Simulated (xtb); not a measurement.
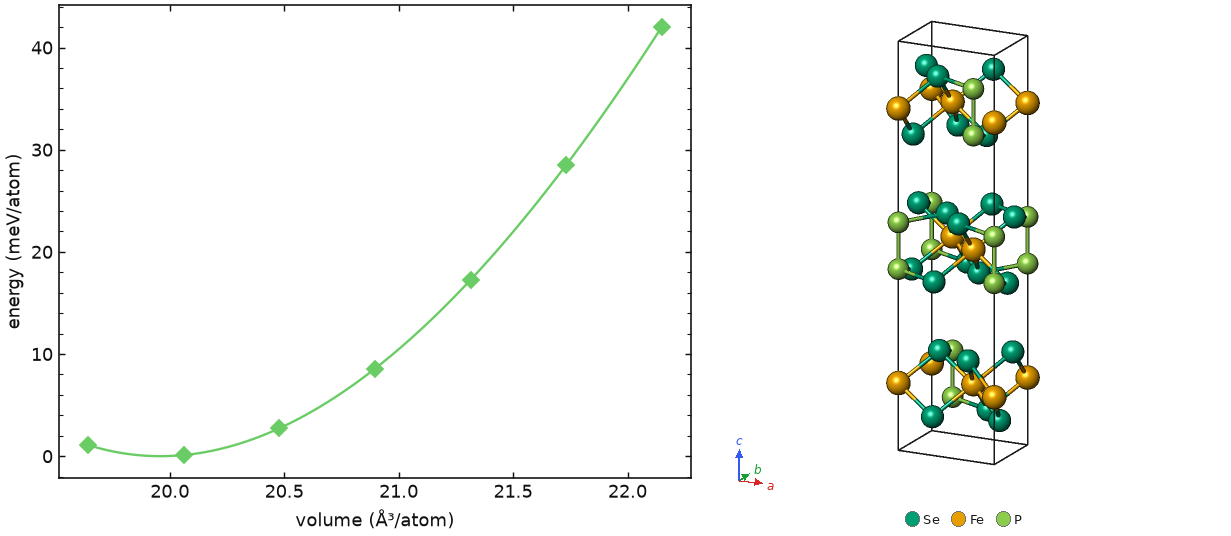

Calculation (xtb 6.7.1): interatomic potential or force field; energies at scaled volumes of the given cell, shape and fractions fixed, counted from the fit's minimum, third-order Birch-Murnaghan fit.

```csv
setting,value
method,GFN-FF
potentials,GFN FF
```

Cell as given: a = 7.276 Å, b = 7.276 Å, c = 7.276 Å, α = 50.14°, β = 50.14°, γ = 50.14°; 10 atoms.

Figure. Energy against volume for FePSe₃, space group R-3 (No. 148). The conventional cell is drawn beside the plot.

A third-order Birch–Murnaghan fit gives V0 = 19.96 Å³/atom, B0 = 67.8 GPa and B′ = 4.5. The energy is 1.10 meV/atom at volume 19.64 Å³/atom and 42.03 meV/atom at 22.15 Å³/atom; the lowest computed point is at volume 20.06 Å³/atom (0.11 meV/atom), and no other minimum shows.

Limits of the calculation: periodic GFN-FF energy per atom depends on the supercell; shape and atomic fractions are frozen while scaling, which makes layered, chain and framework solids too stiff.

Input file:
```
FePSe3
1.0
    3.0830958200      1.7800262016      6.3460730530
   -3.0830958200      1.7800262016      6.3460730530
    0.0000000000     -3.5600524032      6.3460730530
Se Fe P
6 2 2
Direct
    0.5691300000      0.2014000000      0.9542370000
    0.9542370000      0.5691300000      0.2014000000
    0.2014000000      0.9542370000      0.5691300000
    0.4308700000      0.7986000000      0.0457630000
    0.0457630000      0.4308700000      0.7986000000
    0.7986000000      0.0457630000      0.4308700000
    0.8354920000      0.8354920000      0.8354920000
    0.1645080000      0.1645080000      0.1645080000
    0.5570240000      0.5570240000      0.5570240000
    0.4429760000      0.4429760000      0.4429760000
```

Run as:
```bash
xtb POSCAR --gfnff --grad
# again on the cell scaled to each volume, in the same folder, so with the first run's topology
```

Timing: the xtb run behind this took 1.6 s of wall time on one thread of Intel Xeon at 2.5 GHz (Skylake/Cascade Lake). The host was shared with other jobs.
